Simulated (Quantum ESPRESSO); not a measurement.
# Grüneisen parameters and expansion of ZrO2 (Fm-3m), part 5 of 8

Which modes of ZrO2 drive its thermal expansion?

Quantum ESPRESSO 7.5; DFT LDA, scalar-relativistic, plane waves, PseudoDojo norm-conserving pseudopotentials.

So far. Step 4 (Ground state at this cell): On a basis chosen for the relaxed cell the pressure is -0.02 GPa, small enough for phonons. Step 5 (Zone-centre response): The Born charges sum to zero within 1.9e-4 e; the rest is removed before use. Acoustic frequencies in this log differ from zero by the error of the sum rule, which ph.x does not impose.

The database entry behind the starting cell differs from later determinations by our own check (about 0.5 % short), so it need not match the best structure at ambient conditions.

**6. Forces on a displaced cell**

System of this step: ZrO2. It takes space group Imm2 (No. 44, orthorhombic). The conventional cell has a = 7.105 Å, b = 10.048 Å, c = 7.105 Å, α = 90.00°, β = 90.00°, γ = 90.00°. Nearest to Zr lie 8 O at 2.16 to 2.19 Å. Nearest to Zr lie 8 O at 2.18 Å. Zr has 8 O at 2.18 Å nearest. Nearest to O lie 4 Zr at 2.16 to 2.18 Å. Farther neighbours and most contacts between anions are not listed.

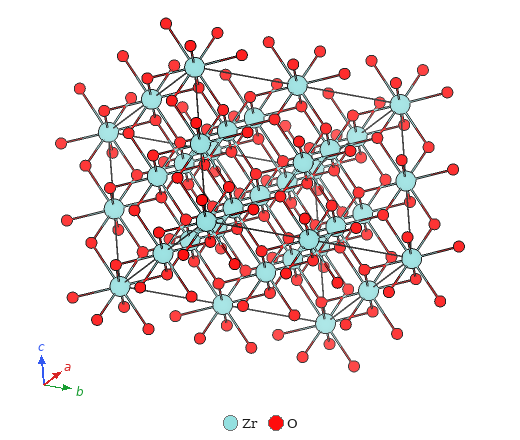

The cell of this step (zirconium light teal, oxygen red). Some periodic images of atoms are drawn too.

Contents of disp-00001.in:

```
&CONTROL
  calculation = 'scf'
  prefix      = 'x'
  outdir      = './tmp'
  pseudo_dir  = './pseudo'
  tprnfor     = .true.
  disk_io     = 'none'
/
&SYSTEM
  ibrav       = 0
  nat         = 24
  ntyp        = 2
  ecutwfc     = 84.0
  occupations = 'fixed'
  nbnd        = 98
/
&ELECTRONS
  conv_thr         = 1.0d-11
  mixing_beta      = 0.7
  electron_maxstep = 100
/
ATOMIC_SPECIES
 Zr     91.2240  Zr.upf
 O      15.9990  O.upf
CELL_PARAMETERS angstrom
     0.000000000    5.024165862    5.024165862
     5.024165862    0.000000000    5.024165862
     5.024165862    5.024165862    0.000000000
ATOMIC_POSITIONS crystal
 Zr     0.002814823   0.000000000   0.000000000
 Zr     0.500000000   0.000000000   0.000000000
 Zr     0.000000000   0.500000000   0.000000000
 Zr     0.500000000   0.500000000   0.000000000
 Zr     0.000000000   0.000000000   0.500000000
 Zr     0.500000000   0.000000000   0.500000000
 Zr     0.000000000   0.500000000   0.500000000
 Zr     0.500000000   0.500000000   0.500000000
 O      0.125000000   0.125000000   0.125000000
 O      0.625000000   0.125000000   0.125000000
 O      0.125000000   0.625000000   0.125000000
 O      0.625000000   0.625000000   0.125000000
 O      0.125000000   0.125000000   0.625000000
 O      0.625000000   0.125000000   0.625000000
 O      0.125000000   0.625000000   0.625000000
 O      0.625000000   0.625000000   0.625000000
 O      0.375000000   0.375000000   0.375000000
 O      0.875000000   0.375000000   0.375000000
 O      0.375000000   0.875000000   0.375000000
 O      0.875000000   0.875000000   0.375000000
 O      0.375000000   0.375000000   0.875000000
 O      0.875000000   0.375000000   0.875000000
 O      0.375000000   0.875000000   0.875000000
 O      0.875000000   0.875000000   0.875000000
K_POINTS automatic
 3 3 3 0 0 0
```

The run is started by

```sh
OMP_NUM_THREADS=1 mpirun -n 4 pw.x -nk 4 -in disp-00001.in > disp-00001.out
```

Log:

```text
[banner, memory and clock lines left out]
Program PWSCF v.7.5

     Message from routine setup:
     using ibrav=0 with symmetry is DISCOURAGED, use correct ibrav instead

     G-vector sticks info

     bravais-lattice index     =            0
     lattice parameter (alat)  =      13.4270  a.u.
     unit-cell volume          =    1711.6639 (a.u.)^3
     number of atoms/cell      =           24
     number of atomic types    =            2
     number of electrons       =       192.00
     number of Kohn-Sham states=           98
     kinetic-energy cutoff     =      84.0000  Ry
     charge density cutoff     =     336.0000  Ry
     scf convergence threshold =      1.0E-11
     mixing beta               =       0.7000
     number of iterations used =            8  plain     mixing
     Exchange-correlation= SLA  PW   NOGX NOGC
                           (   1   4   0   0   0   0   0)

     celldm(1)=  13.426964  celldm(2)=   0.000000  celldm(3)=   0.000000
     celldm(4)=   0.000000  celldm(5)=   0.000000  celldm(6)=   0.000000

     crystal axes: (cart. coord. in units of alat)
               a(1) = (   0.000000   0.707107   0.707107 )
               a(2) = (   0.707107   0.000000   0.707107 )
               a(3) = (   0.707107   0.707107   0.000000 )

     reciprocal axes: (cart. coord. in units 2 pi/alat)
               b(1) = ( -0.707107  0.707107  0.707107 )
               b(2) = (  0.707107 -0.707107  0.707107 )
               b(3) = (  0.707107  0.707107 -0.707107 )

     PseudoPot. # 1 for Zr read from file:
     ./pseudo/Zr.upf
     Pseudo is Norm-conserving + core correction, Zval = 12.0
     Using radial grid of 1584 points,  6 beta functions with:
                l(1) =   0
                l(2) =   0
                l(3) =   1
                l(4) =   1
                l(5) =   2
                l(6) =   2

     PseudoPot. # 2 for O  read from file:
     ./pseudo/O.upf
     Pseudo is Norm-conserving + core correction, Zval =  6.0
     Using radial grid of  926 points,  5 beta functions with:
                l(1) =   0
                l(2) =   0
                l(3) =   1
                l(4) =   1
                l(5) =   2

     atomic species   valence    mass     pseudopotential
     Zr               12.00    91.22400     Zr( 1.00)
     O                 6.00    15.99900     O ( 1.00)

      4 Sym. Ops. (no inversion) found

   Cartesian axes

     site n.     atom                  positions (alat units)
         1        Zr     tau(   1) = (   0.0000000   0.0019904   0.0019904  )
         2        Zr     tau(   2) = (   0.0000000   0.3535534   0.3535534  )
         3        Zr     tau(   3) = (   0.3535534   0.0000000   0.3535534  )
         4        Zr     tau(   4) = (   0.3535534   0.3535534   0.7071068  )
         5        Zr     tau(   5) = (   0.3535534   0.3535534   0.0000000  )
         6        Zr     tau(   6) = (   0.3535534   0.7071068   0.3535534  )
         7        Zr     tau(   7) = (   0.7071068   0.3535534   0.3535534  )
         8        Zr     tau(   8) = (   0.7071068   0.7071068   0.7071068  )
         9        O      tau(   9) = (   0.1767767   0.1767767   0.1767767  )
        10        O      tau(  10) = (   0.1767767   0.5303301   0.5303301  )
        11        O      tau(  11) = (   0.5303301   0.1767767   0.5303301  )
        12        O      tau(  12) = (   0.5303301   0.5303301   0.8838835  )
        13        O      tau(  13) = (   0.5303301   0.5303301   0.1767767  )
        14        O      tau(  14) = (   0.5303301   0.8838835   0.5303301  )
        15        O      tau(  15) = (   0.8838835   0.5303301   0.5303301  )
        16        O      tau(  16) = (   0.8838835   0.8838835   0.8838835  )
        17        O      tau(  17) = (   0.5303301   0.5303301   0.5303301  )
        18        O      tau(  18) = (   0.5303301   0.8838835   0.8838835  )
        19        O      tau(  19) = (   0.8838835   0.5303301   0.8838835  )
        20        O      tau(  20) = (   0.8838835   0.8838835   1.2374369  )
        21        O      tau(  21) = (   0.8838835   0.8838835   0.5303301  )
        22        O      tau(  22) = (   0.8838835   1.2374369   0.8838835  )
        23        O      tau(  23) = (   1.2374369   0.8838835   0.8838835  )
        24        O      tau(  24) = (   1.2374369   1.2374369   1.2374369  )

     number of k points=     8
                       cart. coord. in units 2pi/alat
        k(    1) = (   0.0000000   0.0000000   0.0000000), wk =   0.0740741
        k(    2) = (   0.2357023   0.2357023  -0.2357023), wk =   0.2962963
        k(    3) = (   0.4714045   0.0000000  -0.0000000), wk =   0.1481481
        k(    4) = (  -0.0000000  -0.4714045   0.4714045), wk =   0.1481481
        k(    5) = (   0.2357023   0.2357023   0.2357023), wk =   0.2962963
        k(    6) = (   0.0000000   0.4714045  -0.0000000), wk =   0.2962963
        k(    7) = (  -0.4714045   0.0000000  -0.4714045), wk =   0.5925926
        k(    8) = (   0.0000000   0.4714045   0.4714045), wk =   0.1481481

     Dense  grid:   178119 G-vectors     FFT dimensions: (  80,  80,  80)

     Initial potential from superposition of free atoms

     starting charge     191.9841, renormalised to     192.0000
     Starting wfcs are  144 randomized atomic wfcs

     per-process dynamical memory:   312.4 Mb

     Self-consistent Calculation

     iteration #  1     ecut=    84.00 Ry     beta= 0.70
     Davidson diagonalization with overlap
     ethr =  1.00E-02,  avg # of iterations =  2.0

     total energy              =   -1338.68759435 Ry
     estimated scf accuracy    <       8.53127126 Ry

     iteration #  2     ecut=    84.00 Ry     beta= 0.70
     Davidson diagonalization with overlap
     ethr =  4.44E-03,  avg # of iterations =  5.4

     total energy              =   -1339.74904217 Ry
     estimated scf accuracy    <      15.32312407 Ry

     iteration #  3     ecut=    84.00 Ry     beta= 0.70
     Davidson diagonalization with overlap
     ethr =  4.44E-03,  avg # of iterations =  4.4

     total energy              =   -1342.77812532 Ry
     estimated scf accuracy    <       0.04424993 Ry

     iteration #  4     ecut=    84.00 Ry     beta= 0.70
     Davidson diagonalization with overlap
     ethr =  2.30E-05,  avg # of iterations =  6.5

     total energy              =   -1342.85340259 Ry
     estimated scf accuracy    <       0.17504748 Ry

     iteration #  5     ecut=    84.00 Ry     beta= 0.70
     Davidson diagonalization with overlap
     ethr =  2.30E-05,  avg # of iterations =  7.5

     total energy              =   -1342.88034718 Ry
     estimated scf accuracy    <       0.00846075 Ry

[...]
estimated scf accuracy    <       0.00123928 Ry

     iteration #  8     ecut=    84.00 Ry     beta= 0.70
     Davidson diagonalization with overlap
     ethr =  6.45E-07,  avg # of iterations =  3.9

     total energy              =   -1342.88346399 Ry
     estimated scf accuracy    <       0.00029646 Ry

     iteration #  9     ecut=    84.00 Ry     beta= 0.70
     Davidson diagonalization with overlap
     ethr =  1.54E-07,  avg # of iterations =  6.6

     total energy              =   -1342.88355594 Ry
     estimated scf accuracy    <       0.00000984 Ry

     iteration # 10     ecut=    84.00 Ry     beta= 0.70
     Davidson diagonalization with overlap
     ethr =  5.13E-09,  avg # of iterations =  4.5

     total energy              =   -1342.88355582 Ry
     estimated scf accuracy    <       0.00001206 Ry

     iteration # 11     ecut=    84.00 Ry     beta= 0.70
     Davidson diagonalization with overlap
     ethr =  5.13E-09,  avg # of iterations =  2.0

     total energy              =   -1342.88355618 Ry
     estimated scf accuracy    <       0.00000207 Ry

     iteration # 12     ecut=    84.00 Ry     beta= 0.70
     Davidson diagonalization with overlap
     ethr =  1.08E-09,  avg # of iterations =  4.0

     total energy              =   -1342.88355671 Ry
     estimated scf accuracy    <       0.00000002 Ry

     iteration # 13     ecut=    84.00 Ry     beta= 0.70
     Davidson diagonalization with overlap
     ethr =  9.11E-12,  avg # of iterations =  6.0

     total energy              =   -1342.88355674 Ry
     estimated scf accuracy    <       0.00000001 Ry

     iteration # 14     ecut=    84.00 Ry     beta= 0.70
     Davidson diagonalization with overlap
     ethr =  7.30E-12,  avg # of iterations =  2.0

     total energy              =   -1342.88355674 Ry
     estimated scf accuracy    <          3.6E-09 Ry

     iteration # 15     ecut=    84.00 Ry     beta= 0.70
     Davidson diagonalization with overlap
     ethr =  1.86E-12,  avg # of iterations =  4.0

     total energy              =   -1342.88355674 Ry
     estimated scf accuracy    <          7.1E-11 Ry

     iteration # 16     ecut=    84.00 Ry     beta= 0.70
     Davidson diagonalization with overlap
     c_bands:  1 eigenvalues not converged
     ethr =  1.00E-13,  avg # of iterations =  6.8

     total energy              =   -1342.88355674 Ry
     estimated scf accuracy    <          1.0E-10 Ry

     iteration # 17     ecut=    84.00 Ry     beta= 0.70
     Davidson diagonalization with overlap
     ethr =  1.00E-13,  avg # of iterations =  2.0

     total energy              =   -1342.88355674 Ry
     estimated scf accuracy    <          1.7E-11 Ry

     iteration # 18     ecut=    84.00 Ry     beta= 0.70
     Davidson diagonalization with overlap
     ethr =  1.00E-13,  avg # of iterations =  1.0

     End of self-consistent calculation

          k = 0.0000 0.0000 0.0000 ( 22219 PWs)   bands (ev):

   -35.1970 -35.1381 -35.1381 -35.1381 -35.1377 -35.1186 -35.1186 -35.1183
   -13.9679 -13.9677 -13.9674 -13.9078 -13.9077 -13.9074 -13.9073 -13.2987
   -13.2986 -13.2986 -13.2985 -13.2985 -13.2984 -13.1708 -13.1707 -13.1707
   -13.1707 -13.1707 -13.1707 -13.1706 -13.1704 -13.0857 -13.0857 -13.0856
    -5.5627  -4.5323  -4.5318  -4.5311  -4.5311  -4.1113  -4.1101  -4.1096
    -3.1265  -3.1261  -3.1259  -3.0523  -3.0522  -3.0517  -3.0514  -2.7251
     6.2535   6.2536   6.2539   7.0034   7.0036   7.0038   8.0489   8.0490
     8.0490   8.0494   8.0495   8.0500   8.0501   8.0501   9.2739   9.2740
     9.2740   9.2742   9.2742   9.2745   9.8721   9.8758   9.8771   9.8771
     9.9651   9.9654   9.9669   9.9692  10.8174  10.8191  10.8198  10.8199
    10.8207  10.8208  10.8212  10.8214  10.9263  10.9265  10.9267  10.9273
    10.9282  10.9287  11.9500  11.9505  11.9508  12.5061  12.5061  12.5069
    15.8645  16.3043

          k = 0.2357 0.2357-0.2357 ( 22283 PWs)   bands (ev):

   -35.1823 -35.1528 -35.1333 -35.1332 -35.1328 -35.1236 -35.1235 -35.1231
   -13.8582 -13.8578 -13.8575 -13.8318 -13.8312 -13.8308 -13.7227 -13.3836
   -13.3812 -13.3788 -13.3171 -13.3148 -13.3146 -13.3119 -13.2670 -13.2669
   -13.2669 -13.2031 -13.2030 -13.2030 -13.1496 -13.1496 -13.1071 -13.1071
[...]
16.3592  16.3592

          k = 0.4714 0.0000-0.0000 ( 22256 PWs)   bands (ev):

[...]
16.1877  16.4082

          k =-0.0000-0.4714 0.4714 ( 22262 PWs)   bands (ev):

[...]
16.3757  16.5140

          k = 0.2357 0.2357 0.2357 ( 22283 PWs)   bands (ev):

[...]
16.3592  16.3593

          k = 0.0000 0.4714-0.0000 ( 22256 PWs)   bands (ev):

[...]
16.1876  16.4103

          k =-0.4714 0.0000-0.4714 ( 22262 PWs)   bands (ev):

[...]
16.3759  16.5157

          k = 0.0000 0.4714 0.4714 ( 22262 PWs)   bands (ev):

[...]
-4.6092  -4.3469  -4.3462  -3.8483  -3.8335  -3.8293  -3.8035  -3.7890
    -3.6929  -3.6870  -3.4871  -3.4674  -3.4646  -3.4593  -3.4416  -3.3316
     7.2738   7.4607   7.5821   7.5935   7.6008   7.6106   7.7933   7.7941
     7.7943   7.8489   7.8489   8.0065   8.0077   8.2959   8.2960   8.6618
     8.7652   8.7681   8.9099   8.9443   8.9477   9.3866   9.3872   9.4018
     9.5524   9.5551   9.7075  10.2208  10.2209  10.2378  10.4700  10.6434
    10.6439  10.9363  10.9370  11.3457  11.3462  11.4033  11.5350  11.5383
    11.6193  11.6214  11.7013  11.7087  11.7211  11.7240  11.8405  12.0422
    16.5150  16.6007

     highest occupied, lowest unoccupied level (ev):    12.5069   15.8645

!    total energy              =   -1342.88355674 Ry
     estimated scf accuracy    <          5.3E-12 Ry

     The total energy is the sum of the following terms:
     one-electron contribution =    -162.92931775 Ry
     hartree contribution      =     208.84209392 Ry
     xc contribution           =    -293.62140199 Ry
     ewald contribution        =   -1095.17493092 Ry

     convergence has been achieved in  18 iterations

     Forces acting on atoms (cartesian axes, Ry/au):

     atom    1 type  1   force =    -0.00000000   -0.00848802   -0.00848802
     atom    2 type  1   force =     0.00000000    0.00505782    0.00505782
     atom    3 type  1   force =     0.00248505   -0.00250107    0.00257207
     atom    4 type  1   force =    -0.00248505    0.00257207   -0.00250107
     atom    5 type  1   force =     0.00248505    0.00257207   -0.00250107
     atom    6 type  1   force =    -0.00248505   -0.00250107    0.00257207
     atom    7 type  1   force =    -0.00000000    0.00008712    0.00008712
     atom    8 type  1   force =    -0.00000000   -0.00017706   -0.00017706
     atom    9 type  2   force =    -0.00025915    0.00059073    0.00059073
     atom   10 type  2   force =     0.00043007    0.00039587    0.00039587
     atom   11 type  2   force =     0.00000588    0.00082680    0.00085132
     atom   12 type  2   force =     0.00000770   -0.00053637   -0.00053025
     atom   13 type  2   force =     0.00000588    0.00085132    0.00082680
     atom   14 type  2   force =     0.00000770   -0.00053025   -0.00053637
     atom   15 type  2   force =    -0.00057488    0.00005055    0.00005055
     atom   16 type  2   force =     0.00058277    0.00004042    0.00004042
     atom   17 type  2   force =     0.00057488    0.00005055    0.00005055
     atom   18 type  2   force =    -0.00058277    0.00004042    0.00004042
     atom   19 type  2   force =    -0.00000770   -0.00053637   -0.00053025
     atom   20 type  2   force =    -0.00000588    0.00082680    0.00085132
     atom   21 type  2   force =    -0.00000770   -0.00053025   -0.00053637
     atom   22 type  2   force =    -0.00000588    0.00085132    0.00082680
     atom   23 type  2   force =     0.00025915    0.00059073    0.00059073
     atom   24 type  2   force =    -0.00043007    0.00039587    0.00039587

     Total force =     0.016832     Total SCF correction =     0.000003
     Message from routine punch:
     Nothing written, as per user request (disk_io='none')
```

Wall time 4.7 min (4 MPI ranks of Arm Neoverse V1, shared host); 19 min of CPU time.

Force by atom:

```
atom  x (eV/Å)  y (eV/Å)  z (eV/Å)   size
 Zr1     0.000    -0.218    -0.218  0.309
 Zr2     0.000     0.130     0.130  0.184
 Zr3     0.064    -0.064     0.066  0.112
 Zr4    -0.064     0.066    -0.064  0.112
 Zr5     0.064     0.066    -0.064  0.112
 Zr6    -0.064    -0.064     0.066  0.112
 Zr7     0.000     0.002     0.002  0.003
 Zr8     0.000    -0.005    -0.005  0.006
  O9    -0.007     0.015     0.015  0.022
 O10     0.011     0.010     0.010  0.018
 O11     0.000     0.021     0.022  0.031
 O12     0.000    -0.014    -0.014  0.019
 O13     0.000     0.022     0.021  0.031
 O14     0.000    -0.014    -0.014  0.019
 O15    -0.015     0.001     0.001  0.015
 O16     0.015     0.001     0.001  0.015
 O17     0.015     0.001     0.001  0.015
 O18    -0.015     0.001     0.001  0.015
 O19     0.000    -0.014    -0.014  0.019
 O20     0.000     0.021     0.022  0.031
 O21     0.000    -0.014    -0.014  0.019
 O22     0.000     0.022     0.021  0.031
 O23     0.007     0.015     0.015  0.022
 O24    -0.011     0.010     0.010  0.018
```

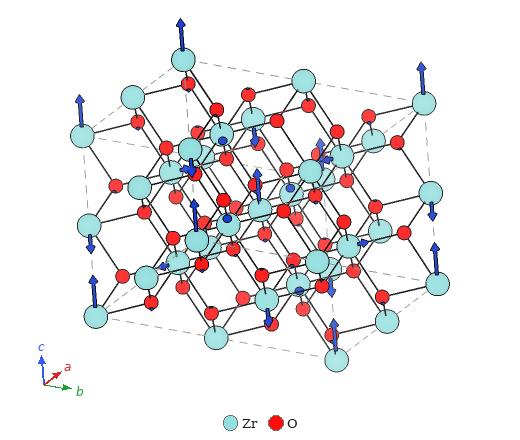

Force as arrows, the longest 0.309 eV/Å. Some periodic images of atoms are drawn too.

At this level the gap is 3.36 eV on the k-mesh of the self-consistent run, which can miss the band edges.

**7. A displaced supercell**

One atom (for the harmonic constants) or a pair of atoms (for the cubic ones) is moved by a few hundredths of an ångström; the forces on all atoms give a column of force constants. The threshold is tight because the forces are small.

disp-00002.in, as its differences from disp-00001.in of step 6:

```diff
@@ -29,3 +29,3 @@
 ATOMIC_POSITIONS crystal
- Zr     0.002814823   0.000000000   0.000000000
+ Zr     0.000000000   0.000000000   0.000000000
  Zr     0.500000000   0.000000000   0.000000000
@@ -37,3 +37,3 @@
  Zr     0.500000000   0.500000000   0.500000000
- O      0.125000000   0.125000000   0.125000000
+ O      0.127814823   0.125000000   0.125000000
  O      0.625000000   0.125000000   0.125000000
```

The run is started by

```sh
OMP_NUM_THREADS=1 mpirun -n 4 pw.x -nk 4 -in disp-00002.in > disp-00002.out
```

Log:

```text
[banner, memory and clock lines left out]
Program PWSCF v.7.5

     Message from routine setup:
     using ibrav=0 with symmetry is DISCOURAGED, use correct ibrav instead

     G-vector sticks info

     bravais-lattice index     =            0
     lattice parameter (alat)  =      13.4270  a.u.
     unit-cell volume          =    1711.6639 (a.u.)^3
     number of atoms/cell      =           24
     number of atomic types    =            2
     number of electrons       =       192.00
[...]
atom    1 type  1   force =    -0.00045514    0.00040284    0.00040284
     atom    2 type  1   force =     0.00023478    0.00058151    0.00058151
     atom    3 type  1   force =     0.00001074    0.00082314    0.00085404
[...]
atom   23 type  2   force =     0.00001543   -0.00050217   -0.00050217
     atom   24 type  2   force =    -0.00002652    0.00161727    0.00161727

     Total force =     0.012179     Total SCF correction =     0.000003
     Message from routine punch:
     Nothing written, as per user request (disk_io='none')
[key lines of the parts left out:]
!    total energy              =   -1342.88358698 Ry
convergence has been achieved in  20 iterations
```

Elapsed: 7.3 min, on 4 MPI ranks.

(Continued in part 6 of 8.)

[Logs are printed without paths, hosts, clocks, repeated set-up lines and the standing remarks that a program may print on its own settings, such as how far it seeks lower states.]

[Hosts, paths, dates, database ids (printed as entryN), source tags and the programs' standing remarks are cut or masked in the printed files.]

[A step with changed settings may run another functional than the one named; its input shows which.]

[Of the runs on displaced cells, only some may be shown.]
